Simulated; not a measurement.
# IO radical: the potential curve near its minimum

The task, for IO radical: the potential curve near its minimum. Spin multiplicity 2.

Program: an electronic-structure code. Level of theory: the levels named in each step. These are calculated values, not measurements.

**Experimental background.**

Liu, Meijer, Perez-Rios, Phys. Chem. Chem. Phys. 22 (2020) 24191 reports, for the gas of IO: dipole moment 2.45 D.

The runs below are set against these values where they give the same quantity.

**1. The starting structure**

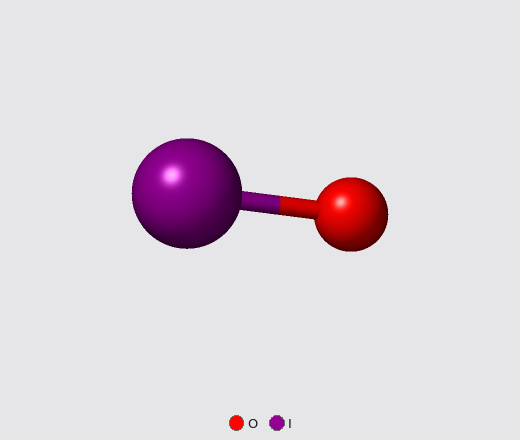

The starting structure, seen from a chosen angle (oxygen red, iodine purple).

Coordinates:

```xyz
2

O     0.0000    0.0000    0.0000
I     0.0000    0.0000    1.8193
```

**2. A rough first relaxation, PBE-D4/def2-SVP**

The input, input.yaml:

```yaml
crystal:
  periodic: [false, false, false]
  atoms:
    - { symbol: O, position_ang: [0.0, 0.0, 0.0] }
    - { symbol: I, position_ang: [0.0, 0.0, 1.8193] }
magnetization:
  spin_polarized: true
  initial_magnetization: 1
basis:
  gaussian: { orbitals: def2-SVP }
hamiltonian:
  xc: pbe
  dispersion: d4
relax:
  f_tol: 0.03
  max_steps: 200
```

Launch:

```
$ dft run input.yaml --threads 2 --pin off --max-ram 5120MiB --backend cpu --events-out ev --progress --plain --runs-dir out
```

Standard output, shortened:

```text
Warning: RAYON_NUM_THREADS=2 ignored (pool sized by the plan → 2); use --threads N
[...]
Functional definition: PBE
[...]
459 factors; their error is unknown
[...]
mean field -10140.79344611 eV, -372.6672854679 hartree, gradient 1.1e-5 eV, S^2 0.751773; 1 other end points of the search recorded, 0 dependent functions left out
[...]
reference -10140.79346340 eV, -372.6672861032 hartree; 17, 16 occupied and 23, 24 virtual orbitals, 459 factors
relax step   1: F+E_penalty+E_count = -10140.81772040 eV  Δ(F+E_penalty+E_count) = +0.000e0 eV  max|allowed force component| = 3.575e0 eV/Å  Δτ_max = 0.0000 Å  (47 SCF iters, accepted)
[...]
relax step   3: F+E_penalty+E_count = -10141.01146486 eV  Δ(F+E_penalty+E_count) = -1.195e-2 eV  max|allowed force component| = 8.740e-2 eV/Å  Δτ_max = 0.0143 Å  (27 SCF iters, accepted)
[...]
relax step   4: F+E_penalty+E_count = -10141.01163910 eV  Δ(F+E_penalty+E_count) = -1.742e-4 eV  max|allowed force component| = 2.481e-3 eV/Å  Δτ_max = 0.0021 Å  (27 SCF iters, accepted)
459 factors; their error is unknown
[...]
mean field -10140.98749689 eV, -372.6744167023 hartree, gradient 2.6e-5 eV, S^2 0.752354; 2 other end points of the search recorded, 0 dependent functions left out
[...]
reference -10140.98751458 eV, -372.6744173526 hartree; 17, 16 occupied and 23, 24 virtual orbitals, 459 factors
Total energy: -10141.01165679 eV, -372.6753045626 hartree
Atom 0 at    -0.000000    -0.000000    -0.060272 Å, force     0.000000     0.000000     0.002481 eV/Å
Atom 1 at     0.000000     0.000000     1.879572 Å, force    -0.000000    -0.000000    -0.002481 eV/Å
Dipole moment:    -0.000000     0.000000     0.522903 e Å
```

Wall time 7.1 s (2 threads of Intel Xeon at 2.50GHz (Skylake/Cascade Lake), shared host); peak memory 0.11 GiB.

Step by step:

```csv
step,energy from step 1 (eV),largest force component (eV/Å)
1,0.0000,3.5754
2,-0.1818,0.7655
3,-0.1937,0.0874
4,-0.1939,0.0025
```

Step 1 is the start.

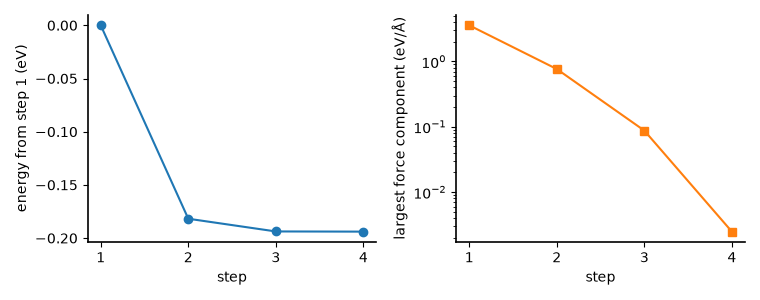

Energy and largest force along the relaxation.

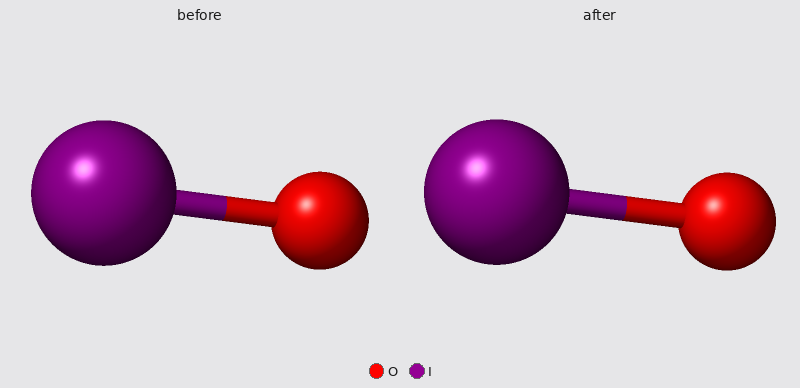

The structure before (left) and after (right) the relaxation, drawn at the same scale.

Before: Bond lengths: O1–I2 1.819 Å.

After: Bond lengths: O1–I2 1.940 Å.

**3. Relaxation, PBE0-D4/def2-TZVPP**

The input, input.yaml:

```yaml
crystal:
  periodic: [false, false, false]
  atoms:
    - { symbol: O, position_ang: [0.0, 0.0, -0.0602723] }
    - { symbol: I, position_ang: [0.0, 0.0, 1.8795723] }
magnetization:
  spin_polarized: true
  initial_magnetization: 1
basis:
  gaussian: { orbitals: def2-TZVPP }
hamiltonian:
  xc: pbe0
  dispersion: d4
relax:
  f_tol: 0.002
  max_steps: 150
```

Launch:

```
$ dft run input.yaml --threads 2 --pin off --max-ram 5120MiB --backend cpu --events-out ev --progress --plain --runs-dir out
```

Standard output, shortened:

```text
Warning: RAYON_NUM_THREADS=2 ignored (pool sized by the plan → 2); use --threads N
[...]
Functional definition: PBE0
[...]
569 factors; their error is unknown
[...]
mean field -10144.43829915 eV, -372.8012313466 hartree, gradient 2.1e-5 eV, S^2 0.758534; 0 other end points of the search recorded, 0 dependent functions left out
[...]
reference -10144.43831695 eV, -372.8012320007 hartree; 17, 16 occupied and 64, 65 virtual orbitals, 569 factors
[...]
reference -10144.49706033 eV, -372.8033907800 hartree; 17, 16 occupied and 64, 65 virtual orbitals, 569 factors
Total energy: -10144.51704053 eV, -372.8041250390 hartree
Atom 0 at    -0.000000    -0.000000    -0.023832 Å, force    -0.000000    -0.000000     0.000004 eV/Å
Atom 1 at     0.000000     0.000000     1.843132 Å, force     0.000000     0.000000    -0.000004 eV/Å
Dipole moment:    -0.000000    -0.000000     0.491583 e Å
```

Wall time 17 s (2 threads of Intel Xeon at 2.50GHz (Skylake/Cascade Lake), shared host); peak memory 0.15 GiB.

The steps of the relaxation:

```csv
step,energy from step 1 (eV),largest force component (eV/Å)
1,0.0000,1.5042
2,-0.0561,0.3599
3,-0.0588,0.0419
4,-0.0588,0.0220
5,-0.0588,0.0000
```

Step 1 is the start.

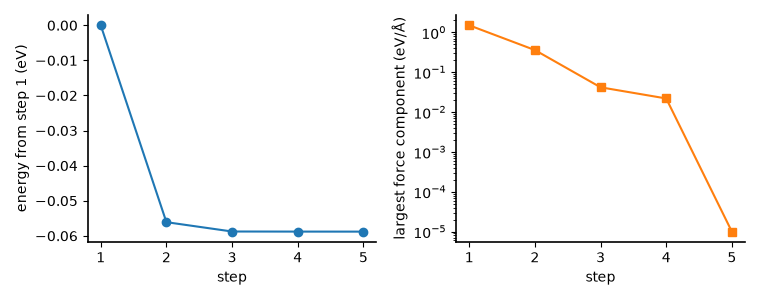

Energy and largest force along the relaxation.

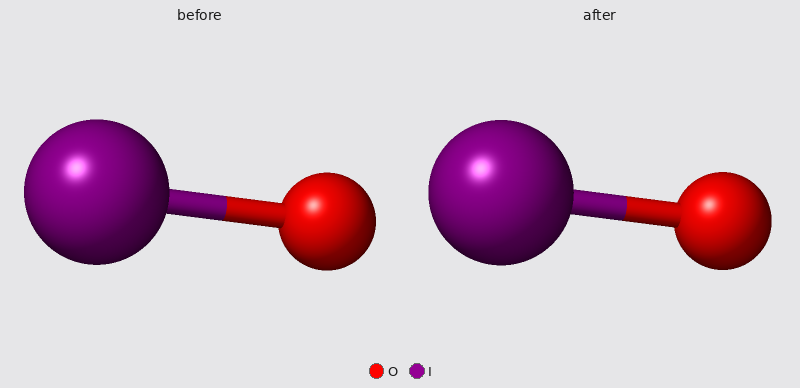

Before and after, at one scale.

Before: Bond lengths: O1–I2 1.940 Å.

After: Bond lengths: O1–I2 1.867 Å.

**4. Bond length 1.6429 Å, PBE0-D4/def2-QZVPP**

The input, input.yaml:

```yaml
crystal:
  periodic: [false, false, false]
  atoms:
    - { symbol: O, position_ang: [0.0, 0.0, 0.0] }
    - { symbol: I, position_ang: [0.0, 0.0, 1.6429] }
magnetization:
  spin_polarized: true
  initial_magnetization: 1
basis:
  gaussian: { orbitals: def2-QZVPP.json }
hamiltonian:
  xc: pbe0
  dispersion: d4
```

Launch:

```
$ dft run input.yaml --threads 2 --pin off --max-ram 5120MiB --backend cpu --events-out ev --progress --plain --runs-dir out
```

Standard output, shortened:

```text
Warning: RAYON_NUM_THREADS=2 ignored (pool sized by the plan → 2); use --threads N
[...]
Functional definition: PBE0
[...]
614 factors; their error is unknown
[...]
mean field -10143.75269938 eV, -372.7760360196 hartree, gradient 2.5e-5 eV, S^2 0.756392; 0 other end points of the search recorded, 0 dependent functions left out
reference -10143.75272037 eV, -372.7760367911 hartree; 17, 16 occupied and 122, 123 virtual orbitals, 614 factors
Total energy: -10143.77284567 eV, -372.7767763824 hartree
```

It took 4.1 s on 2 threads of Intel Xeon at 2.50GHz (Skylake/Cascade Lake), shared host; peak memory 0.23 GiB.

**5. Bond length 1.7176 Å, PBE0-D4/def2-QZVPP**

input.yaml, as its differences from that of step 4:

```diff
@@ -4,3 +4,3 @@
     - { symbol: O, position_ang: [0.0, 0.0, 0.0] }
-    - { symbol: I, position_ang: [0.0, 0.0, 1.6429] }
+    - { symbol: I, position_ang: [0.0, 0.0, 1.7176] }
 magnetization:
```

Launch:

```
$ dft run input.yaml --threads 2 --pin off --max-ram 5120MiB --backend cpu --events-out ev --progress --plain --runs-dir out
```

Standard output, shortened:

```text
Warning: RAYON_NUM_THREADS=2 ignored (pool sized by the plan → 2); use --threads N
[...]
Functional definition: PBE0
[...]
614 factors; their error is unknown
[...]
mean field -10144.34927798 eV, -372.7979598789 hartree, gradient 2.1e-5 eV, S^2 0.757035; 0 other end points of the search recorded, 0 dependent functions left out
reference -10144.34929903 eV, -372.7979606524 hartree; 17, 16 occupied and 122, 123 virtual orbitals, 614 factors
Total energy: -10144.36938007 eV, -372.7986986171 hartree
```

Wall time 4 s (2 threads of Intel Xeon at 2.50GHz (Skylake/Cascade Lake), shared host); peak memory 0.23 GiB.

**6. Bond length 1.783 Å, PBE0-D4/def2-QZVPP**

input.yaml, as its differences from that of step 5:

```diff
@@ -4,3 +4,3 @@
     - { symbol: O, position_ang: [0.0, 0.0, 0.0] }
-    - { symbol: I, position_ang: [0.0, 0.0, 1.7176] }
+    - { symbol: I, position_ang: [0.0, 0.0, 1.783] }
 magnetization:
```

Launch:

```
$ dft run input.yaml --threads 2 --pin off --max-ram 5120MiB --backend cpu --events-out ev --progress --plain --runs-dir out
```

Standard output, shortened:

```text
Warning: RAYON_NUM_THREADS=2 ignored (pool sized by the plan → 2); use --threads N
[...]
Functional definition: PBE0
[...]
614 factors; their error is unknown
[...]
mean field -10144.60745183 eV, -372.8074475927 hartree, gradient 4.0e-5 eV, S^2 0.757571; 0 other end points of the search recorded, 0 dependent functions left out
reference -10144.60747293 eV, -372.8074483681 hartree; 17, 16 occupied and 122, 123 virtual orbitals, 614 factors
Total energy: -10144.62751206 eV, -372.8081847928 hartree
```

Wall time 4 s (2 threads of Intel Xeon at 2.50GHz (Skylake/Cascade Lake), shared host); peak memory 0.23 GiB.

**7. Bond length 1.8296 Å, PBE0-D4/def2-QZVPP**

input.yaml, as its differences from that of step 6:

```diff
@@ -4,3 +4,3 @@
     - { symbol: O, position_ang: [0.0, 0.0, 0.0] }
-    - { symbol: I, position_ang: [0.0, 0.0, 1.783] }
+    - { symbol: I, position_ang: [0.0, 0.0, 1.8296] }
 magnetization:
```

Launch:

```
$ dft run input.yaml --threads 2 --pin off --max-ram 5120MiB --backend cpu --events-out ev --progress --plain --runs-dir out
```

Standard output, shortened:

```text
Warning: RAYON_NUM_THREADS=2 ignored (pool sized by the plan → 2); use --threads N
[...]
Functional definition: PBE0
[...]
614 factors; their error is unknown
[...]
mean field -10144.68382013 eV, -372.8102540760 hartree, gradient 6.6e-5 eV, S^2 0.757945; 0 other end points of the search recorded, 0 dependent functions left out
reference -10144.68384126 eV, -372.8102548525 hartree; 17, 16 occupied and 122, 123 virtual orbitals, 614 factors
Total energy: -10144.70384846 eV, -372.8109901036 hartree
```

Wall time 4 s (2 threads of Intel Xeon at 2.50GHz (Skylake/Cascade Lake), shared host); peak memory 0.23 GiB.

**8. Bond length 1.867 Å, PBE0-D4/def2-QZVPP**

input.yaml, as its differences from that of step 7:

```diff
@@ -4,3 +4,3 @@
     - { symbol: O, position_ang: [0.0, 0.0, 0.0] }
-    - { symbol: I, position_ang: [0.0, 0.0, 1.8296] }
+    - { symbol: I, position_ang: [0.0, 0.0, 1.867] }
 magnetization:
```

Launch:

```
$ dft run input.yaml --threads 2 --pin off --max-ram 5120MiB --backend cpu --events-out ev --progress --plain --runs-dir out
```

Standard output, shortened:

```text
Warning: RAYON_NUM_THREADS=2 ignored (pool sized by the plan → 2); use --threads N
[...]
Functional definition: PBE0
[...]
614 factors; their error is unknown
[...]
mean field -10144.69606702 eV, -372.8107041412 hartree, gradient 3.2e-5 eV, S^2 0.758265; 0 other end points of the search recorded, 0 dependent functions left out
reference -10144.69608817 eV, -372.8107049183 hartree; 17, 16 occupied and 122, 123 virtual orbitals, 614 factors
Total energy: -10144.71606835 eV, -372.8114391763 hartree
```

It took 4.5 s on 2 threads of Intel Xeon at 2.50GHz (Skylake/Cascade Lake), shared host; peak memory 0.23 GiB.

**9. Bond length 1.9136 Å, PBE0-D4/def2-QZVPP**

input.yaml, as its differences from that of step 8:

```diff
@@ -4,3 +4,3 @@
     - { symbol: O, position_ang: [0.0, 0.0, 0.0] }
-    - { symbol: I, position_ang: [0.0, 0.0, 1.867] }
+    - { symbol: I, position_ang: [0.0, 0.0, 1.9136] }
 magnetization:
```

Launch:

```
$ dft run input.yaml --threads 2 --pin off --max-ram 5120MiB --backend cpu --events-out ev --progress --plain --runs-dir out
```

Standard output, shortened:

```text
Warning: RAYON_NUM_THREADS=2 ignored (pool sized by the plan → 2); use --threads N
[...]
Functional definition: PBE0
[...]
614 factors; their error is unknown
[...]
mean field -10144.66364238 eV, -372.8095125576 hartree, gradient 1.5e-5 eV, S^2 0.758748; 0 other end points of the search recorded, 0 dependent functions left out
reference -10144.66366354 eV, -372.8095133352 hartree; 17, 16 occupied and 122, 123 virtual orbitals, 614 factors
Total energy: -10144.68360816 eV, -372.8102462863 hartree
```

Wall time 4.3 s (2 threads of Intel Xeon at 2.50GHz (Skylake/Cascade Lake), shared host); peak memory 0.24 GiB.

**10. Bond length 1.9696 Å, PBE0-D4/def2-QZVPP**

input.yaml, as its differences from that of step 9:

```diff
@@ -4,3 +4,3 @@
     - { symbol: O, position_ang: [0.0, 0.0, 0.0] }
-    - { symbol: I, position_ang: [0.0, 0.0, 1.9136] }
+    - { symbol: I, position_ang: [0.0, 0.0, 1.9696] }
 magnetization:
```

Launch:

```
$ dft run input.yaml --threads 2 --pin off --max-ram 5120MiB --backend cpu --events-out ev --progress --plain --runs-dir out
```

Standard output, shortened:

```text
Warning: RAYON_NUM_THREADS=2 ignored (pool sized by the plan → 2); use --threads N
[...]
Functional definition: PBE0
[...]
614 factors; their error is unknown
[...]
mean field -10144.57154396 eV, -372.8061280028 hartree, gradient 3.3e-5 eV, S^2 0.759622; 0 other end points of the search recorded, 0 dependent functions left out
reference -10144.57156511 eV, -372.8061287804 hartree; 17, 16 occupied and 122, 123 virtual orbitals, 614 factors
Total energy: -10144.59146398 eV, -372.8068600503 hartree
```

Run time: 4.8 s. Hardware: 2 threads of Intel Xeon at 2.50GHz (Skylake/Cascade Lake), shared host; peak memory 0.23 GiB.

**11. Bond length 2.035 Å, PBE0-D4/def2-QZVPP**

input.yaml, as its differences from that of step 10:

```diff
@@ -4,3 +4,3 @@
     - { symbol: O, position_ang: [0.0, 0.0, 0.0] }
-    - { symbol: I, position_ang: [0.0, 0.0, 1.9696] }
+    - { symbol: I, position_ang: [0.0, 0.0, 2.035] }
 magnetization:
```

Launch:

```
$ dft run input.yaml --threads 2 --pin off --max-ram 5120MiB --backend cpu --events-out ev --progress --plain --runs-dir out
```

Standard output, shortened:

```text
Warning: RAYON_NUM_THREADS=2 ignored (pool sized by the plan → 2); use --threads N
[...]
Functional definition: PBE0
[...]
614 factors; their error is unknown
[...]
mean field -10144.41228676 eV, -372.8002754088 hartree, gradient 2.7e-5 eV, S^2 0.761542; 1 other end points of the search recorded, 0 dependent functions left out
reference -10144.41230790 eV, -372.8002761856 hartree; 17, 16 occupied and 122, 123 virtual orbitals, 614 factors
Total energy: -10144.43214880 eV, -372.8010053254 hartree
```

Run time: 4.7 s. Hardware: 2 threads of Intel Xeon at 2.50GHz (Skylake/Cascade Lake), shared host; peak memory 0.23 GiB.

**12. Bond length 2.1283 Å, PBE0-D4/def2-QZVPP**

input.yaml, as its differences from that of step 11:

```diff
@@ -4,3 +4,3 @@
     - { symbol: O, position_ang: [0.0, 0.0, 0.0] }
-    - { symbol: I, position_ang: [0.0, 0.0, 2.035] }
+    - { symbol: I, position_ang: [0.0, 0.0, 2.1283] }
 magnetization:
```

Launch:

```
$ dft run input.yaml --threads 2 --pin off --max-ram 5120MiB --backend cpu --events-out ev --progress --plain --runs-dir out
```

Standard output, shortened:

```text
Warning: RAYON_NUM_THREADS=2 ignored (pool sized by the plan → 2); use --threads N
[...]
Functional definition: PBE0
[...]
614 factors; their error is unknown
[...]
mean field -10144.12614457 eV, -372.7897598772 hartree, gradient 3.6e-5 eV, S^2 0.768410; 1 other end points of the search recorded, 0 dependent functions left out
reference -10144.12616566 eV, -372.7897606522 hartree; 17, 16 occupied and 122, 123 virtual orbitals, 614 factors
Total energy: -10144.14591459 eV, -372.7904864122 hartree
```

Wall time 4.9 s (2 threads of Intel Xeon at 2.50GHz (Skylake/Cascade Lake), shared host); peak memory 0.23 GiB.

**13. Bond length 1.6429 Å, PBE-D4/def2-QZVPP**

The input, input.yaml:

```yaml
crystal:
  periodic: [false, false, false]
  atoms:
    - { symbol: O, position_ang: [0.0, 0.0, 0.0] }
    - { symbol: I, position_ang: [0.0, 0.0, 1.6429] }
magnetization:
  spin_polarized: true
  initial_magnetization: 1
basis:
  gaussian: { orbitals: def2-QZVPP.json }
hamiltonian:
  xc: pbe
  dispersion: d4
```

Launch:

```
$ dft run input.yaml --threads 2 --pin off --max-ram 5120MiB --backend cpu --events-out ev --progress --plain --runs-dir out
```

Standard output, shortened:

```text
Warning: RAYON_NUM_THREADS=2 ignored (pool sized by the plan → 2); use --threads N
[...]
Functional definition: PBE
[...]
571 factors; their error is unknown
[...]
mean field -10143.29814186 eV, -372.7593313391 hartree, gradient 2.8e-5 eV, S^2 0.752665; 1 other end points of the search recorded, 0 dependent functions left out
reference -10143.29816983 eV, -372.7593323669 hartree; 17, 16 occupied and 122, 123 virtual orbitals, 571 factors
Total energy: -10143.32259984 eV, -372.7602301531 hartree
```

Run time: 4.2 s. Hardware: 2 threads of Intel Xeon at 2.50GHz (Skylake/Cascade Lake), shared host; peak memory 0.2 GiB.

**14. Bond length 1.7176 Å, PBE-D4/def2-QZVPP**

input.yaml, as its differences from that of step 13:

```diff
@@ -4,3 +4,3 @@
     - { symbol: O, position_ang: [0.0, 0.0, 0.0] }
-    - { symbol: I, position_ang: [0.0, 0.0, 1.6429] }
+    - { symbol: I, position_ang: [0.0, 0.0, 1.7176] }
 magnetization:
```

Launch:

```
$ dft run input.yaml --threads 2 --pin off --max-ram 5120MiB --backend cpu --events-out ev --progress --plain --runs-dir out
```

Standard output, shortened:

```text
Warning: RAYON_NUM_THREADS=2 ignored (pool sized by the plan → 2); use --threads N
[...]
Functional definition: PBE
[...]
571 factors; their error is unknown
[...]
mean field -10143.95774761 eV, -372.7835714032 hartree, gradient 8.9e-6 eV, S^2 0.752823; 1 other end points of the search recorded, 0 dependent functions left out
reference -10143.95777570 eV, -372.7835724354 hartree; 17, 16 occupied and 122, 123 virtual orbitals, 571 factors
Total energy: -10143.98214435 eV, -372.7844679670 hartree
```

It took 3.8 s on 2 threads of Intel Xeon at 2.50GHz (Skylake/Cascade Lake), shared host; peak memory 0.2 GiB.

**15. Bond length 1.783 Å, PBE-D4/def2-QZVPP**

input.yaml, as its differences from that of step 14:

```diff
@@ -4,3 +4,3 @@
     - { symbol: O, position_ang: [0.0, 0.0, 0.0] }
-    - { symbol: I, position_ang: [0.0, 0.0, 1.7176] }
+    - { symbol: I, position_ang: [0.0, 0.0, 1.783] }
 magnetization:
```

Launch:

```
$ dft run input.yaml --threads 2 --pin off --max-ram 5120MiB --backend cpu --events-out ev --progress --plain --runs-dir out
```

Standard output, shortened:

```text
Warning: RAYON_NUM_THREADS=2 ignored (pool sized by the plan → 2); use --threads N
[...]
Functional definition: PBE
[...]
571 factors; their error is unknown
[...]
mean field -10144.26474264 eV, -372.7948532626 hartree, gradient 4.8e-5 eV, S^2 0.752989; 1 other end points of the search recorded, 0 dependent functions left out
reference -10144.26477086 eV, -372.7948542994 hartree; 17, 16 occupied and 122, 123 virtual orbitals, 571 factors
Total energy: -10144.28908043 eV, -372.7957476596 hartree
```

Wall time 4 s (2 threads of Intel Xeon at 2.50GHz (Skylake/Cascade Lake), shared host); peak memory 0.2 GiB.

**16. Bond length 1.8296 Å, PBE-D4/def2-QZVPP**

input.yaml, as its differences from that of step 15:

```diff
@@ -4,3 +4,3 @@
     - { symbol: O, position_ang: [0.0, 0.0, 0.0] }
-    - { symbol: I, position_ang: [0.0, 0.0, 1.783] }
+    - { symbol: I, position_ang: [0.0, 0.0, 1.8296] }
 magnetization:
```

Launch:

```
$ dft run input.yaml --threads 2 --pin off --max-ram 5120MiB --backend cpu --events-out ev --progress --plain --runs-dir out
```

Standard output, shortened:

```text
Warning: RAYON_NUM_THREADS=2 ignored (pool sized by the plan → 2); use --threads N
[...]
Functional definition: PBE
[...]
571 factors; their error is unknown
[...]
mean field -10144.37153797 eV, -372.7987779185 hartree, gradient 4.1e-5 eV, S^2 0.753132; 1 other end points of the search recorded, 0 dependent functions left out
reference -10144.37156627 eV, -372.7987789583 hartree; 17, 16 occupied and 122, 123 virtual orbitals, 571 factors
Total energy: -10144.39583020 eV, -372.7996706412 hartree
```

Run time: 4.1 s. Hardware: 2 threads of Intel Xeon at 2.50GHz (Skylake/Cascade Lake), shared host; peak memory 0.2 GiB.

**17. Bond length 1.867 Å, PBE-D4/def2-QZVPP**

input.yaml, as its differences from that of step 16:

```diff
@@ -4,3 +4,3 @@
     - { symbol: O, position_ang: [0.0, 0.0, 0.0] }
-    - { symbol: I, position_ang: [0.0, 0.0, 1.8296] }
+    - { symbol: I, position_ang: [0.0, 0.0, 1.867] }
 magnetization:
```

Launch:

```
$ dft run input.yaml --threads 2 --pin off --max-ram 5120MiB --backend cpu --events-out ev --progress --plain --runs-dir out
```

Standard output, shortened:

```text
Warning: RAYON_NUM_THREADS=2 ignored (pool sized by the plan → 2); use --threads N
[...]
Functional definition: PBE
[...]
571 factors; their error is unknown
[...]
mean field -10144.40535708 eV, -372.8000207477 hartree, gradient 2.2e-5 eV, S^2 0.753268; 1 other end points of the search recorded, 0 dependent functions left out
reference -10144.40538542 eV, -372.8000217893 hartree; 17, 16 occupied and 122, 123 virtual orbitals, 571 factors
Total energy: -10144.42961035 eV, -372.8009120389 hartree
```

Run time: 3.8 s. Hardware: 2 threads of Intel Xeon at 2.50GHz (Skylake/Cascade Lake), shared host; peak memory 0.2 GiB.

**18. Bond length 1.9136 Å, PBE-D4/def2-QZVPP**

input.yaml, as its differences from that of step 17:

```diff
@@ -4,3 +4,3 @@
     - { symbol: O, position_ang: [0.0, 0.0, 0.0] }
-    - { symbol: I, position_ang: [0.0, 0.0, 1.867] }
+    - { symbol: I, position_ang: [0.0, 0.0, 1.9136] }
 magnetization:
```

Launch:

```
$ dft run input.yaml --threads 2 --pin off --max-ram 5120MiB --backend cpu --events-out ev --progress --plain --runs-dir out
```

Standard output, shortened:

```text
Warning: RAYON_NUM_THREADS=2 ignored (pool sized by the plan → 2); use --threads N
[...]
Functional definition: PBE
[...]
571 factors; their error is unknown
[...]
mean field -10144.39612653 eV, -372.7996815314 hartree, gradient 5.7e-5 eV, S^2 0.753479; 1 other end points of the search recorded, 0 dependent functions left out
reference -10144.39615492 eV, -372.7996825747 hartree; 17, 16 occupied and 122, 123 virtual orbitals, 571 factors
Total energy: -10144.42032802 eV, -372.8005709196 hartree
```

Run time: 4.2 s. Hardware: 2 threads of Intel Xeon at 2.50GHz (Skylake/Cascade Lake), shared host; peak memory 0.21 GiB.

[end of part 1 of 3]
